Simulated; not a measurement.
# TiTeSe: relaxation and properties

Aim: for TiTeSe, find the equilibrium cell and repeat the electronic structure at other levels of theory.

Computed with an electronic-structure code (DFT PBE+D3(BJ), scalar-relativistic, plane waves, PAW, unless a step's input says otherwise).

## (1) The starting structure

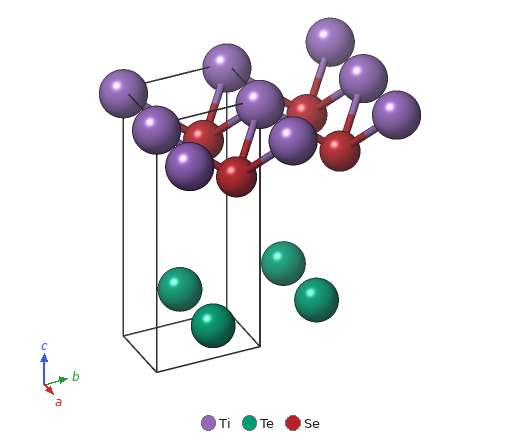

Start, viewed slightly off an axis; titanium purple, tellurium teal, selenium red. 2×2×1 cells are drawn. Atoms on the faces are drawn again on the opposite ones.

As a file:

```cif
data_structure
_symmetry_space_group_name_H-M 'P 1'
_symmetry_Int_Tables_number 1
_cell_length_a 3.6851
_cell_length_b 3.6851
_cell_length_c 6.6348
_cell_angle_alpha 90.000
_cell_angle_beta 90.000
_cell_angle_gamma 120.000
_cell_volume 78.03
loop_
_atom_site_label
_atom_site_type_symbol
_atom_site_fract_x
_atom_site_fract_y
_atom_site_fract_z
_atom_site_occupancy
Ti1 Ti 0.00000 0.00000 0.97872 1
Te1 Te 0.66667 0.33333 0.25167 1
Se1 Se 0.33333 0.66667 0.76962 1
```

Source of the structure: the Materials Project (structure only).

## (2) Probe: one point at the start

input.yaml

```yaml
crystal:
  lattice:
    - [3.6851279116, 0.0, 0.0]
    - [-1.8425639558, 3.1914143876, 0.0]
    - [0.0, 0.0, 6.6347506049]
  atoms:
    - { symbol: Ti, position: [0.0, 0.0, 0.97871539], spin: 1.0 }
    - { symbol: Te, position: [0.66666667, 0.33333333, 0.25166794] }
    - { symbol: Se, position: [0.33333333, 0.66666667, 0.76961768] }
basis:
  ecutwfc: 420
kpoints:
  mp_grid: { grid: [6, 6, 4] }
hamiltonian:
  xc: pbe
  dispersion: d3bj
scf:
  occupations: { method: gaussian, width: 0.1 }
  lower_state_search: "off"
output:
  forces: true
  stress: true
  eigenvalues: true
  populations: true
magnetization:
  spin_polarized: true
```

On the command line:

```console
> dft run input.yaml --threads 2 --pin off --max-ram 5120MiB --backend cpu --events-out ev --progress --plain --runs-dir out
```

The program printed (excerpt; [...] marks lines left out):

```text
[...]
SCF converged after 19 iterations
Magnetization: 0.0000 μB (22.0000 up, 22.0000 down)
Absolute magnetization: 0.0000 μB (∫|ρ↑−ρ↓|, with the PAW one-centre terms)
Spin contamination: 0.0000 ħ² per cell (⟨S²⟩ above its minimum at these occupations)
Per-site moments (μB) at R_I (Å): [(9.928545641598636e-6, 1.0477300913057388), (-1.5864613528533518e-6, 1.1525180985167103), (-3.5331012869808397e-7, 1.0477300913057388)]
Free energy (F): -14952.751183 eV
[...]
E sigma→0 (E₀):  -14952.747619 eV
Entropy (-TS):   -0.007128 eV (-2.376 meV/atom)
Fermi energy:    9.039543 eV
[...]
--- Forces (eV/Å), atoms counted from 1 ---
  atom   1  Ti    -0.00000000    -0.00000000    -0.07385885
  atom   2  Te     0.00000000     0.00000000     0.19885993
  atom   3  Se     0.00000000    -0.00000000    -0.12498282
[...]
--- Stress (GPa, compression-positive) ---
       -2.723207       0.000000       0.000000
        0.000000      -2.723207      -0.000000
       -0.000000      -0.000000      -1.213383
  P = ⅓ Tr σ = -2.2199 GPa (-22.199 kbar)
--- Band table (eV; the first three rows and the last of 48) ---
[... band rows left out ...]
[...]
--- Löwdin populations: 3 sites ---
  site symbol       q [e]    m [muB]
     0     Ti     11.3563     0.0000
     1     Te     16.1406    -0.0000
     2     Se     16.3375    -0.0000
  spilling = 0.003763 (of n_electrons = 44.000000)
```

It took 14 s on 2 threads of Intel Xeon Platinum 8259CL at 2.50GHz (Skylake/Cascade Lake), shared host; peak memory 0.46 GiB.

Site by site:

```tsv
atom	Löwdin electrons
Ti1	11.36
Te2	16.14
Se3	16.34
```

The Löwdin counts miss 0.17 of the 44 electrons, which the atomic orbitals do not span, so they are no charges.

The probe gives pressure -2.2 GPa, largest force 0.20 eV/Å, gap on this mesh none (metal). The gap decides the next run's mesh: 15×15×6 points.

(Continued in part 2 of 3.)
